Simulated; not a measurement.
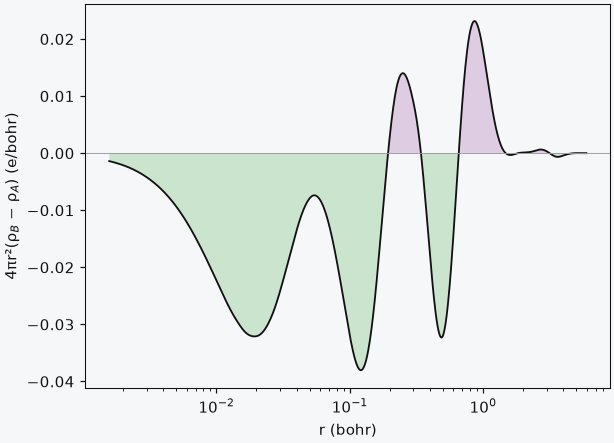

The Ge³⁺ ion in [Ar] 3d10 4s1 (high spin) was computed by two methods: PW91; SOGGA. Both runs are scalar-relativistic, spin-polarised and spherical. Computed with the in-house radial solver.

The plot shows the radial density of run B less that of run A; on the logarithmic r axis, areas aren't charges.

A is PW91 and B is SOGGA.

> Where does the charge move between the methods?

B holds 0.011 electrons more than A where the difference is positive (most at r = 0.86 bohr) and as many fewer where it is negative (most at r = 0.12 bohr), out of 29 electrons.

Timing: of two timed runs behind this, the shorter took 0.22 s of wall time and the longer 0.23 s, on one thread (processor not recorded).
